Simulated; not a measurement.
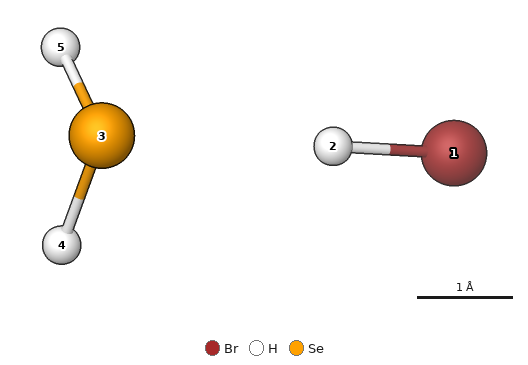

Fig. 1: The structure as given in the input (ball-and-stick view, seen at a tilt; atoms are numbered from 1 in the order of the input). Bond lengths as drawn: Br–H 1.44 Å and H–Se 1.47 Å.

## H₃SeBr: single-point calculation

The run: single-point calculation of H₃SeBr. Method and program: RKS wB97M-V/def2-TZVPPD.

The geometry: rigid move from PBE0-D4/def2-TZVP.

Input
```yaml
crystal:
  periodic: [false, false, false]
  atoms:
    - {symbol: Br, position_ang: [-0.393447, 0.346333, -2.606638]}
    - {symbol: H, position_ang: [0.062843, 0.063126, -1.266154]}
    - {symbol: Se, position_ang: [0.733657, -0.393263, 1.274988]}
    - {symbol: H, position_ang: [-0.576668, -1.006077, 1.522054]}
    - {symbol: H, position_ang: [0.223323, 0.928211, 1.658147]}
basis:
  gaussian: {orbitals: "def2-TZVPPD.json"}
hamiltonian: {xc: {name: wB97M-V}}
```

Machine: 4 threads of Arm Neoverse V2, 23 GiB of memory available, shared host.

Run as:
```bash
dft run in.yaml --threads 4 --pin off --events-out ev --progress --plain --max-ram 9574MiB
```

The program's output
```
Functional definition: wB97M-V
  name "wB97M-V"
  cite "Mardirossian & Head-Gordon, J. Chem. Phys. 144, 214110 (2016) doi:10.1063/1.4952647"
  cite "Becke, J. Chem. Phys. 107, 8554 (1997) doi:10.1063/1.475007"
  cite "Vydrov & Van Voorhis, J. Chem. Phys. 133, 244103 (2010) doi:10.1063/1.3521275"
  # Of w^i u^j: cxij and so on, Table III.
  parameter omega = 0.3/bohr
  parameter cx = 0.15
  parameter cx01 = 1.007
  parameter cx10 = 0.259
  parameter css00 = 0.443
  parameter css04 = -1.437
  parameter css10 = -4.535
  parameter css20 = -3.390
  parameter css43 = 4.278
  parameter cos00 = 1.000
  parameter cos10 = 1.358
  parameter cos20 = 2.924
  parameter cos21 = -8.812
  parameter cos60 = -1.390
  parameter cos61 = 9.142
  parameter b = 6.0
  parameter c = 0.01
  gx(w, u) = 1 - cx + cx01*u + cx10*w
  gss(w, u) = css00 + css04*u^4 + css10*w + css20*w^2 + css43*w^4*u^3
  gos(w, u) = cos00 + cos10*w + (cos20 + cos21*u)*w^2 + (cos60 + cos61*u)*w^6
  exchange = spin_sum(e_x_unif_sr(omega)*gx(b97_w, b97_u_x)) + cx*exact_x_sr(omega) + exact_x_lr(omega)
  correlation = spin_sum(e_c_pw_mod_same_spin*gss(b97_w, b97_u_same))
      + integral(e_c_pw_mod_opposite_spin*gos(b97_w_opposite, b97_u_opposite)) + vv10(b, c)
1063 factors; their error is unknown
232 factors; integrals over basis functions are off by at most 7.2e-5 eV
mean field evaluation 1: about -135436.2425 eV, gradient 1.1e1 eV
mean field evaluation 2: about -135436.6315 eV, gradient 5.3e0 eV
mean field evaluation 4: about -135436.7032 eV, gradient 4.9e-1 eV
mean field evaluation 8: about -135437.0648 eV, gradient 2.7e-2 eV
mean field -135437.06482001 eV, -4977.2203295957 hartree, gradient 3.7e-5 eV, S^2 0.000000; 0 other end points of the search recorded, 0 dependent functions left out
reference -135437.06489801 eV, -4977.2203324620 hartree; 36, 36 occupied and 129, 129 virtual orbitals, 1063 factors
Total energy: -135437.06489801 eV, -4977.2203324620 hartree
```

Results in brief

| quantity | value |
| --- | --- |
| outcome | converged |
| total energy | −135437.0649 eV |
| SCF solution under orbital rotations | stable |
| wall time | 4.4 s (CPU time 17 s) |
| peak memory | 0.52 GiB |
